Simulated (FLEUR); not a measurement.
**Mo: 7 runs along one coordinate**

System: Mo (1 atom in the cell).
Method: Kohn-Sham DFT of a periodic cell, PBE, all-electron, no spin polarisation (FLEUR MaX-R8.1 (later development tree)).

The 7 runs differ only in the geometry, by an even scaling of the cell at fixed fractional positions. The structure derives from a Materials Project entry.

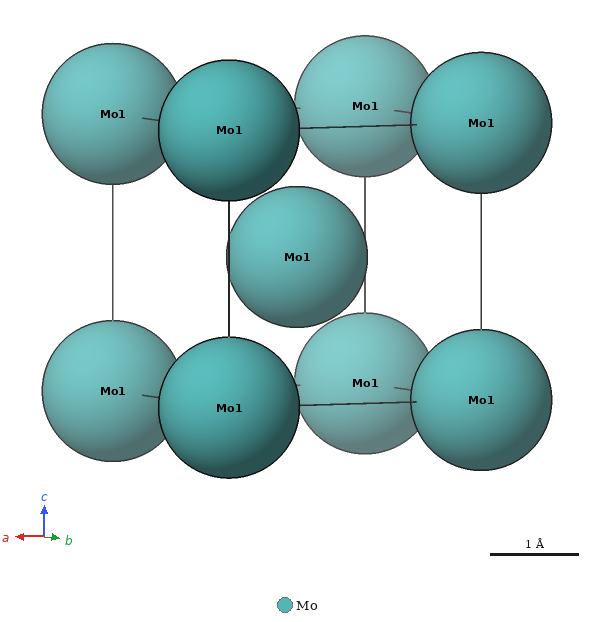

Figure 1. The structure of run 4 (spheres-only view of the cell 2 times as large as that of the calculation, set on its symmetry axes, seen at an oblique angle; atoms are numbered from 1 in the order of the input).

**Input of run 4**
```
<?xml version="1.0" encoding="UTF-8" standalone="no"?>
<fleurInput fleurInputVersion="0.39">
   <comment>
      Mo                                                                                                  
   </comment>
   <calculationSetup>
      <cutoffs Kmax="3.8" Gmax="11.8" GmaxXC="11.8" numbands="0"/>
      <scfLoop itmax="60" minDistance="0.00001" maxIterBroyd="15" imix="Anderson" alpha="0.05" precondParam="0.0" spinf="2.0" sdNocoIR="T"/>
      <coreElectrons ctail="T" frcor="F" kcrel="0" coretail_lmax="0"/>
      <xcFunctional name="pbe" relativisticCorrections="F"/>
      <magnetism jspins="1"/>
      <soc l_soc="F" theta="0.0" phi="0.0" spav="F"/>
      <expertModes spex="0" secvar="F"/>
      <geometryOptimization l_f="T" forcealpha="1.0" forcemix="BFGS" epsdisp="0.0005" epsforce="0.0002"/>
      <ldaU l_linMix="F" mixParam="0.05" spinf="1.0"/>
   </calculationSetup>
   <cell>
      <bzIntegration valenceElectrons="14.0" mode="hist" fermiSmearingEnergy="0.00183747">
         <kPointListSelection listName="default-1"/>
         <!-- k-points included here -->
         <xi:include xmlns:xi="http://www.w3.org/2001/XInclude" href="kpts.xml"> </xi:include>
      </bzIntegration>
      <!-- symmetry operations included here -->
      <xi:include xmlns:xi="http://www.w3.org/2001/XInclude" href="sym.xml"> </xi:include>
      <bulkLattice scale="1.0">
         <bravaisMatrix>
            <row-1>   -2.9929651905752968     2.9929651905752968     2.9929651905752968</row-1>
            <row-2>    2.9929651905752968    -2.9929651905752968     2.9929651905752968</row-2>
            <row-3>    2.9929651905752968     2.9929651905752968    -2.9929651905752968</row-3>
         </bravaisMatrix>
      </bulkLattice>
   </cell>
   <atomSpecies>
      <species name="Molybdenum (Mo)" element="Mo" atomicNumber="42">
         <mtSphere radius="2.35" gridPoints="793" logIncrement="0.016"/>
         <atomicCutoffs lmax="10" lnonsphr="8"/>
         <electronConfig flipSpins="F">
            <coreConfig>(1s1/2) (2s1/2) (2p1/2) (2p3/2) (3s1/2) (3p1/2) (3p3/2) (3d3/2) (3d5/2)</coreConfig>
            <valenceConfig>(4s1/2) (4p1/2) (4p3/2) (5s1/2) (4d3/2) (4d5/2)</valenceConfig>
            <stateOccupation state="(5s1/2)" spinUp="0.500000" spinDown="0.500000"/>
            <stateOccupation state="(4d3/2)" spinUp="1.000000" spinDown="1.000000"/>
            <stateOccupation state="(4d5/2)" spinUp="1.500000" spinDown="1.500000"/>
         </electronConfig>
         <energyParameters s="5" p="5" d="4" f="4"/>
         <lo type="SCLO" l="0" n="4" eDeriv="0"/>
         <lo type="SCLO" l="1" n="4" eDeriv="0"/>
         <lo type="SCLO" l="1" n="4" eDeriv="1"/>
         <lo type="SCLO" l="2" n="4" eDeriv="2"/>
         <lo type="SCLO" l="3" n="4" eDeriv="2"/>
      </species>
   </atomSpecies>
   <atomGroups>
      <atomGroup species="Molybdenum (Mo)">
         <relPos label="                   1">.0000000000 .0000000000 .0000000000</relPos>
         <force calculate="T" relaxXYZ="TTT"/>
      </atomGroup>
   </atomGroups>
   <output dos="F" band="F" slice="F">
      <checks vchk="F" cdinf="F"/>
      <bandDOS minEnergy="-.5*Htr" maxEnergy="0.5*Htr" sigma="0.015" storeEVData="T"/>
      <vacuumDOS vacdos="F" integ="F" star="F" nstars="0" locx1="0.0" locy1="0.0" locx2="0.0" locy2="0.0" nstm="0" tworkf="0.0"/>
      <unfoldingBand unfoldBand="F" supercellX="1" supercellY="1" supercellZ="1"/>
      <plotting iplot="0" polar="F">
         <plot TwoD="T" vec1="  1.0  0.0  0.0" vec2="  0.0  1.0  0.0" vec3="  0.0  0.0  1.0" zero="  0.0  0.0  0.0" file="plot"/>
      </plotting>
      <chargeDensitySlicing numkpt="0" minEigenval="0.0" maxEigenval="0.0" nnne="0" pallst="F"/>
      <specialOutput eonly="F"/>
      <moessbauerParams electricFieldGradient="T" isomerShift="T" coreHyperfine="T" valenceHyperfine="T"/>
      <magneticCircularDichroism mcd="F" energyLo="-10.0" energyUp="0.0"/>
   </output>
  <!-- We include the file relax.xml here to enable relaxations (see documentation) -->
  <xi:include xmlns:xi="http://www.w3.org/2001/XInclude" href="relax.xml"> <xi:fallback/> </xi:include>
</fleurInput>
```

Command:
```bash
inpgen -f crystal.txt -profile fastHighL; fleur_MPI
```

Lattice vectors (Å) and fractional positions of run 4:
```
  -1.583809    1.583809    1.583809
   1.583809   -1.583809    1.583809
   1.583809    1.583809   -1.583809
Mo  0.000000  0.000000  0.000000
```

Run 2 has the same physical settings and fractional positions; its lattice vectors (Å) are:
```
  -1.562404    1.562404    1.562404
   1.562404   -1.562404    1.562404
   1.562404    1.562404   -1.562404
```

**Results, with one run withheld**

```tsv
run	volume per atom (Å³)	free energy per atom, from the lowest run given (meV)
1	14.938	39.56
2	15.256	?
3	15.574	1.42
4	15.892	0.00
5	16.209	8.91
6	16.527	26.73
7	16.845	52.23
```

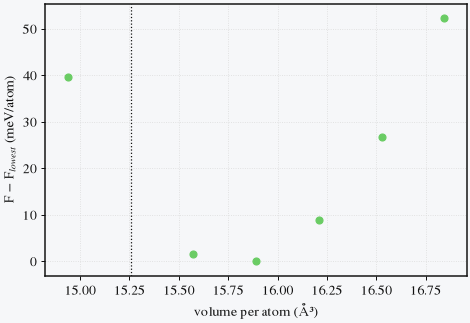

Figure 2. Free energy per atom of the runs given; the dotted line marks run 2.

Fit the runs given and predict run 2.

A cubic polynomial in V^(−2/3) (the Birch–Murnaghan form), fitted to the 6 runs given, misses them by at most 0.11 meV per atom. With x = V^(−2/3) − 0.15764 Å⁻², it reads F = 1.5399 − 3189.1 x + 1.1391e+06 x² + 4.1335e+06 x³ (meV per atom). At run 2 it gives 14.00 meV per atom, and the run itself gives 14.33. The fit has its minimum at 15.768 Å³ per atom, where V d²F/dV² gives 264 GPa: the bulk modulus at this level, since symmetry fixes the shape and the positions.

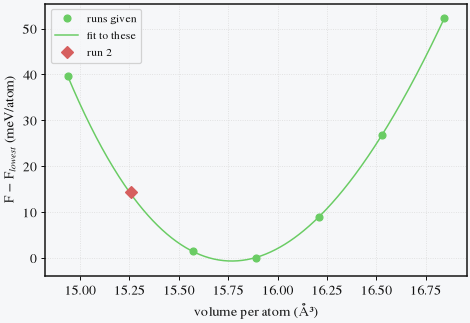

Figure 3. The fit and the withheld run.

**Output (run 2)**
```
Welcome to FLEUR        (www.flapw.de)
      MaX-Release 8.1          (www.max-centre.eu)

 ========== k-point set info ==========
 Selected k-point list: default-1
 k-point list type: mesh
 12 x 12 x 12
 Number of k points: 72

 ------------Calculation Setup---------------------------
 Number of MPI-tasks      :            1
 Number of PE/node        :            1
 Number of OMP-threads    :            1
 Most efficient MPI parallelization for:
           1           2           3           4           6           8           9          12          18          24          36          72
 Additional eigenvalue parallelization possible
 Number of basis functions:          139
 Approximate size of matrices (H+S) per k-point:         0.000 GB
 --------------------------------------------------------

 Iteration:     1   Distance:      16.70396484 me/bohr^3

 Iteration:     2   Distance:      15.31685976 me/bohr^3

 Iteration:     3   Distance:       6.10956744 me/bohr^3

 Iteration:     4   Distance:       3.39543953 me/bohr^3

 Iteration:     5   Distance:       2.94046108 me/bohr^3

 Iteration:     6   Distance:       0.16444127 me/bohr^3

 Iteration:     7   Distance:       0.14388036 me/bohr^3

 Iteration:     8   Distance:       0.00539909 me/bohr^3

 Iteration:     9   Distance:       0.00681778 me/bohr^3

 Iteration:    10   Distance:       0.00144135 me/bohr^3

 Iteration:    11   Distance:       0.00019847 me/bohr^3

 Iteration:    12   Distance:       0.00006113 me/bohr^3

 Iteration:    13   Distance:       0.00000088 me/bohr^3

 ********************************************************************
 Run finished successfully
 Stop message:
   all done
 ********************************************************************
```

Wall-clock times: PBE equation of state (6 runs), 8 to 8.9 s each; PBE single point, 16 s. They ran on one thread of Arm Neoverse V2. The times give a sense of scale, and aren't a controlled comparison. The hosts were shared, so the times are rough.
